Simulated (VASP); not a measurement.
# Where the states of HfO₂ lie

HfO₂, monoclinic, space group P2₁/c (No. 14), with a = 5.152 Å, b = 5.213 Å, c = 5.333 Å and β = 99.6°. A PBE calculation by VASP (a plane-wave cutoff of 520 eV and 9 × 9 × 9 k-points). The cell was relaxed with PBE. Zero is the top of the valence band.

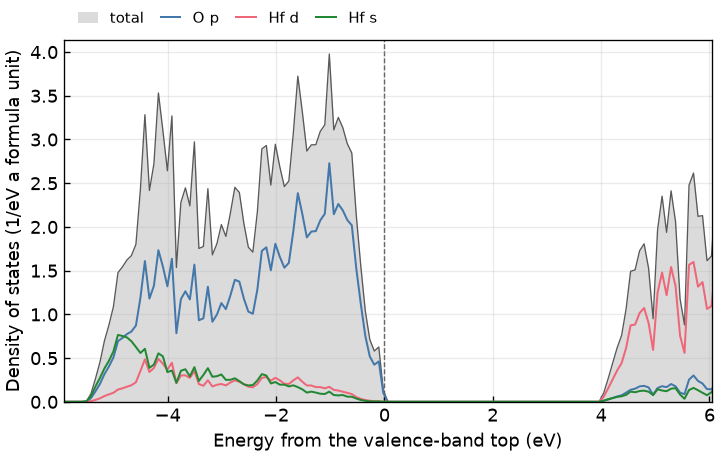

**How wide is the gap?** 4.01 eV.

**Which orbitals make up the uppermost eV of the valence band?** Mostly O p (about 70 %).

**What makes up the first eV above the gap?** Mostly Hf d (about 60 %).

Gaps from PBE tend to be too small. The curves by orbital and the shares of the total count only what lies inside spheres round the atoms; the rest lies between them. Spin–orbit coupling is left out.

Run time: 12 min on 2 MPI ranks of AMD EPYC 9R45 (Zen 5), shared host (VASP, SCF and DOS, PBE, HfO2, 12 atoms, k-mesh 9×9×9, cutoff 520 eV).
